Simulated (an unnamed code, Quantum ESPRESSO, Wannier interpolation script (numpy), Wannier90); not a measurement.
# Ni in the unnamed code and in Quantum ESPRESSO with Wannier90, part 2 of 2

The same cell of Ni goes through two programs. Which numbers are robust?

unnamed code, and Quantum ESPRESSO with Wannier90; PBEsol, plane waves, spinors with spin–orbit coupling; Wannier interpolation.

So far. Step 4 (Interpolation on dense meshes): On the meshes from coarse to fine the spin Hall component z:xy at 300 K reads 1305, 1319 and 1317 (hbar/e) S/cm. The last step changes it by under 1 %, so at the Fermi energy the sum has settled for this model. Step 5 (Self-consistent run, Quantum ESPRESSO): The run ends ferromagnetic, in the typed pattern.

## (8) Wannier90

Level of this step: PBEsol plane-wave DFT on spinors with spin-orbit coupling, PseudoDojo norm-conserving fully relativistic potentials; Wannier functions (Wannier90).

Wannier90 first disentangles the subspace, then fixes the gauge.

Contents of w.win:

```
num_wann = 18
num_bands = 38
exclude_bands = 1-8
dis_win_max = 59.66
dis_froz_max = 21.31
dis_num_iter = 200
dis_conv_tol = 1e-7
dis_mix_ratio = 0.8
num_iter = 200
conv_tol = 1e-6
conv_window = 4
num_print_cycles = 50
guiding_centres = true
spinors = true
spn_formatted = true
write_u_matrices = true
begin projections
f=0.000000,0.000000,0.000000:s;p;d
end projections
begin unit_cell_cart
ang
 0.00000000 1.76193500 1.76193500
 1.76193500 0.00000000 1.76193500
 1.76193500 1.76193500 0.00000000
end unit_cell_cart
begin atoms_frac
Ni 0.00000000 0.00000000 0.00000000
end atoms_frac
mp_grid = 7 7 7
begin kpoints
 0.0000000000 0.0000000000 0.0000000000
 0.0000000000 0.0000000000 0.1428571429
 0.0000000000 0.0000000000 0.2857142857
 ... (the rest of the uniform mesh)
end kpoints
```

Command:

```sh
> OMP_NUM_THREADS=1 mpirun -n 4 wannier90.x w > wannier90.out
```

The log of the run:

```text
[excerpt: banners, tables of k-points and intermediate centres left out]
                                    SYSTEM
                                    ------
                              Lattice Vectors (Ang)
                    a_1     0.000000   1.761935   1.761935
                    a_2     1.761935   0.000000   1.761935
                    a_3     1.761935   1.761935   0.000000
                   Unit Cell Volume:      10.93955  (Ang^3)
                        Reciprocal-Space Vectors (Ang^-1)
                    b_1    -1.783035   1.783035   1.783035
[...]
 All done: wannier90 exiting
```

This step gave:

| Item | Value |
| --- | --- |
| gauge-invariant spread | 10.50 Å² |
| diagonal spread | 3.51e-5 Å² |
| off-diagonal spread | 6.644 Å² |
| total spread | 17.14 Å² |

Interpolated by postw90 (geninterp) along a path through the zone, the model misses the run's bands near the Fermi energy by 14 meV r.m.s. (96 meV at most).

## (9) Berry-phase sums

The same sums are made on Wannier90's model.

A script takes Wannier90's subspace and gauge as they are, with no iterations of its own, and reads the exact spin matrices. Pairs of states closer than 0.02 eV are damped in the spin and orbital sums (the key broadening serves the optics alone). Meshes are rounded to multiples of the Wannier mesh, and the results are averaged over the point group, which imposes its zeros and equalities. Vectors are given as (σ_yz, σ_zx, σ_xy). The axis is that of the majority spin, which the programs print as a positive magnetization (up less down electrons); the magnetic moment of electrons points against their spin, so papers that count along it give the other sign.

Contents of berry.in:

```
seed = w
model = wannier90
reduce_mesh = true
fermi_energy = 18.31163
temperature = 300
threads = 4
electrons = 10
moments = -0.000 0.000 0.759
meshes = 49 49 49  105 105 105  154 154 154
outer_window = 8.96 59.66
frozen_window = 8.96 21.31
broadening = 0.1
plane = -0.0 -0.5 -0.5  0 1 0  0 0 1
plane_points = 61
node_window = 0.2
node_mesh = 14
```

Command:

```sh
> python berry.py berry.in
```

The log of the run:

```text
Wannier interpolation of Berry-phase quantities

 bands 38, functions 18, k-points 343 (7 7 7), neighbours 8
 states in the outer window: 22 to 36; frozen: 10 to 12
 subspace: Omega_I = 10.4966 A^2 [...]; least singular value of the projections 2.44e-01; [...]; share on the trial orbitals 0.9727
 total spread 17.1411 A^2
   n      centre (A)                     spread (A^2)
   1    0.0000    0.0000    0.0000     1.3823
   2    0.0000    0.0000    0.0000     1.3923
   3    0.0000    0.0000    0.0000     1.7134
   4    0.0000    0.0000    0.0000     1.7263
   5    0.0000    0.0000    0.0000     1.7133
   6    0.0000    0.0000    0.0000     1.7263
[...]
sums are averaged over 16 operations of the point group (8 with time reversal)
 Fermi level of the model for 10 electrons at 300 K: 18.3299 eV (+18 meV from the typed one)
 model ready after 19 s

 anomalous Hall conductivity at the Fermi level (S/cm)
   mesh            T = 0: yz          zx          xy    |  T: yz          zx          xy       seconds   points summed
   49   49   49          0.0         0.0      2666.8  |         0.0         0.0      2251.0      34.4    117649
  105  105  105          0.0         0.0      2451.8  |         0.0         0.0      2493.0      29.3     98784
  154  154  154          0.0         0.0      2629.7  |         0.0         0.0      2300.6      83.1    286062
 mesh 49 49 49: spin Hall z:xy x:yz y:zx    1308.3    2211.1    2070.5; orbital    1161.7    1265.6    1301.1; Nernst   0.000   0.000  -1.808
 mesh 105 105 105: spin Hall z:xy x:yz y:zx    1322.2    2195.5    2061.1; orbital    1168.4    1264.4    1290.2; Nernst   0.000   0.000  -5.703
 mesh 154 154 154: spin Hall z:xy x:yz y:zx    1316.5    2195.0    2059.1; orbital    1168.0    1269.1    1286.8; Nernst   0.000   0.000  -1.740
 largest part removed by the averaging on the shifted mesh 49 49 49 (noise of model and mesh): ahc 49, shc 46, ohc 49

 at the Fermi level, T = 300 K: states below 10.000, density of states 1.711 /eV a cell
 anomalous Nernst conductivity yz zx xy (A/(m K)):     0.000     0.000    -1.740
 plasma energies xx yy zz (eV):    6.692    6.692    6.665
 spin moment of the model (muB):    0.000    0.000    0.667
 orbital moment about the atoms (muB):   0.0000   0.0000   0.0575
 spin Hall conductivity ((hbar/e) S/cm); rows current, columns field
   x         0.0        0.0        0.0
             0.0        0.0     2195.0
             0.0    -2059.1        0.0
   y         0.0        0.0    -2195.0
             0.0        0.0        0.0
          2059.1        0.0        0.0
   z         0.0     1316.5        0.0
         -1316.5        0.0        0.0
             0.0        0.0        0.0
 orbital (atom-centred) Hall conductivity ((hbar/e) S/cm); rows current, columns field
   x         0.0        0.0        0.0
             0.0        0.0     1269.1
             0.0    -1286.8        0.0
   y         0.0        0.0    -1269.1
             0.0        0.0        0.0
          1286.8        0.0        0.0
   z         0.0     1168.0        0.0
         -1168.0        0.0        0.0
             0.0        0.0        0.0
[...]
curvature map on 61 x 61 points: largest |Omega| x y z (A^2)      729.7      525.5      526.0

 touching points of neighbouring bands within 0.2 eV: 29 found (15 s; the search isn't exhaustive)
    k (fractional)              lower band  E-EF (eV)  Chern number
   0.1073   0.1073  -0.2609       11      -0.014 line or unresolved
  -0.1073  -0.1073   0.2609       11      -0.014 line or unresolved
   0.3668   0.3668   0.0000       11      -0.015       +1
   0.4731   0.4668  -0.0601        8       0.072 line or unresolved
  -0.0054   0.3826   0.3881       10       0.079       -1
   0.3826  -0.0054   0.3881       10       0.079       -1
   0.3682   0.3682   0.2609       11      -0.014 line or unresolved
  -0.3682  -0.3682  -0.2609       11      -0.014 line or unresolved
  -0.1073  -0.3682   0.0000       11      -0.014 line or unresolved
  -0.3682  -0.1073   0.0000       11      -0.014 line or unresolved
   0.4678   0.4719  -0.0603        8       0.071 line or unresolved
   0.1073   0.3682   0.0000       11      -0.014 line or unresolved
   0.3682   0.1073   0.0000       11      -0.014 line or unresolved
  -0.3668  -0.3668   0.0000       11      -0.015       -1
  -0.3675  -0.0526  -0.4201        9      -0.092 line or unresolved
  -0.0526  -0.3675  -0.4201        9      -0.092 line or unresolved
   0.3673  -0.0528   0.3145        9      -0.093 line or unresolved
  -0.0528   0.3673   0.3145        9      -0.093 line or unresolved
  -0.0442   0.4558   0.5000        8       0.054       -1
   0.4558  -0.0442   0.5000        8       0.054       -1
  -0.4006  -0.0326  -0.3875        9      -0.081       -1
  -0.0326  -0.4006  -0.3875        9      -0.081       -1
  -0.4000  -0.4000   0.0000        8       0.039       +1
   0.3783   0.3783   0.0000       10       0.005 line or unresolved
  -0.3783  -0.3783   0.0000       10       0.005 line or unresolved
   0.0442  -0.4558  -0.5000        8       0.054       +1
  -0.4558   0.0442  -0.5000        8       0.054       +1
   0.4651  -0.4756  -0.0105        8       0.072 line or unresolved
  -0.4756   0.4651  -0.0105        8       0.072 line or unresolved

 done after 186 s
```

Elapsed: 3.1 min, on 4 threads; peak memory 0.39 GiB; 11 min of CPU time.

The model follows the run's bands within 1.5 eV of the Fermi energy to 14 meV r.m.s. and 96 meV at worst, inside the 50 and 400 meV that were set as limits.

On the meshes from coarse to fine the Hall conductivity along the spin axis at 300 K reads 2251, 2493 and 2301 S/cm. The last step changes it by about 8 %.

On the meshes from coarse to fine the spin Hall component z:xy at 300 K reads 1308, 1322 and 1316 (hbar/e) S/cm. The last step changes it by under 1 %, so at the Fermi energy the sum has settled for this model.

## (10) Side by side

Potentials: norm-conserving in the unnamed code, norm-conserving in Quantum ESPRESSO (the same PseudoDojo files). Cutoffs 1070 and 1129.3 eV, self-consistent meshes 10×10×10 and 10×10×10, smearing 0.05 and 0.05 eV.

```tsv
quantity	unnamed code	Quantum ESPRESSO
Hall conductivity along the spin axis (S/cm)	2306	2301
spin Hall conductivity ((hbar/e) S/cm)	1317	1316
miss along the path near the Fermi energy, r.m.s. (eV)	0.01299	0.0137
```

The runs together. Table of anomalous Hall conductivity by shift of the Fermi energy, zero at the neutral filling:

```tsv
shift of the Fermi energy (eV)	unnamed code (S/cm)	Quantum ESPRESSO (S/cm)
-1.4	-625	-670
-1.2	-698	-682
-1.0	-1573	-1568
-0.8	-2762	-2739
-0.6	-1401	-1410
-0.4	-331	-332
-0.2	361	323
0.0	2306	2301
0.2	1332	1326
0.4	450	446
0.6	214	213
0.8	138	137
1.0	96.8	96.6
1.2	71.9	71.7
1.4	55.5	55.4
```

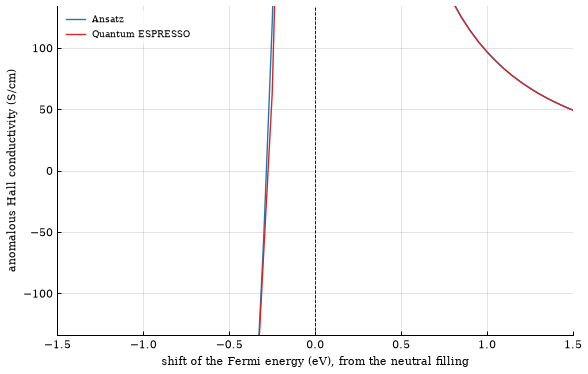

Anomalous Hall conductivity, plotted against shift of the Fermi energy. Below 1 eV the curve runs off the scale.

## (11) By hand

The volume an atom is 10.94 Å³, and its cube root, d = 2.22 Å, serves as a length scale. One conductance quantum over that length gives (e²/h)/d = 3.874×10⁻⁵ S / 2.22×10⁻⁸ cm = 1745 S/cm. The computed 2301 S/cm is 1.32 of that. For a sample with a resistivity of 50 μΩ cm (σ = 2×10⁴ S/cm, a value assumed for the example) the Hall angle would be 2301/20000 = 12 %.

## (12) What came out

```
Hall conductivity along the spin axis, unnamed          : 2306 S/cm
Hall conductivity along the spin axis, Quantum ESPRESSO : 2301 S/cm
spin Hall conductivity, unnamed                         : 1317 (hbar/e) S/cm
spin Hall conductivity, Quantum ESPRESSO                : 1316 (hbar/e) S/cm
```

In words: The Hall conductivities, 2306 and 2301, differ by 0.22 % of the larger, which lies inside the last mesh step of the sums (192), so no difference between the programs is shown. The spin Hall conductivities, 1317 and 1316, differ by 0.076 % of the larger. A shift of the Fermi energy by ±0.1 eV moves the largest component of the unnamed-code model between 1197 and 2306 S/cm, so doping, disorder or another functional can change it much. Leaving out the off-diagonal position elements (the tight-binding limit) moves the Hall vector by 0.017 %. Over the scan the two curves (xy) lie furthest apart at a shift of -0.25 eV (120 against 63.1), which is 2.0 % of the larger curve's peak. Both models are summed by one script on like meshes, so this tests the states and the Wannier functions, not the sum. The spin operators differ too: projected for the unnamed code, exact for Quantum ESPRESSO. postw90, at 0 K, on coarse meshes and at the typed Fermi energy, gives a Hall vector of (-1, -1, 768) S/cm on 35×35×35 and a spin Hall component z:xy of 1098 on 42×42×42; sums at 0 K on such meshes scatter widely, and this one lies far from the dense value. The self-consistent runs give net moments of 0.72 and 0.72 μB a cell. In the results only the spin Hall component with the spin along the moments is given; where spin–orbit splittings are small, it also hangs on the damping of close pairs (0.02 eV here). Only the intrinsic part is computed; wherever there are carriers, scattering adds side-jump and skew parts of either sign. The typed magnetic state was kept.

Computed beside measured (counted along the magnetisation):

```tsv
run	computed (S/cm)	measured	ratio
unnamed code	-2306	-646	3.57
Quantum ESPRESSO	-2301	-646	3.56
```

Verdict: The last run gives 3.56 of the measured value, a clear miss. The cited paper computes -2203 S/cm itself, close to the value here, so the miss is not peculiar to this run. The direction of the moments in the measurement isn't matched here. Measured values hold side-jump and skew-scattering parts, disorder and temperature, and differ between samples; the intrinsic part is sensitive to where the functional puts states near the Fermi energy.

[Logs and program files are shortened in this print: banners, set-up blocks, solver, clock and traceback lines can be left out without a mark of their own.]

[Logs are printed without paths, hosts, clocks, repeated set-up lines and the standing remarks that a program may print on its own settings, such as how far it seeks lower states.]

[Hosts, paths, dates, database ids (printed as entryN), source tags and the programs' standing remarks are cut or masked in the printed files.]

[Where a cell is said to come from a database of computed structures, the database is the Materials Project.]

[Lattice constants of own cells that a recipe calls measured were typed without a cited source.]

[This study's Quantum ESPRESSO runs used version 7.5.]
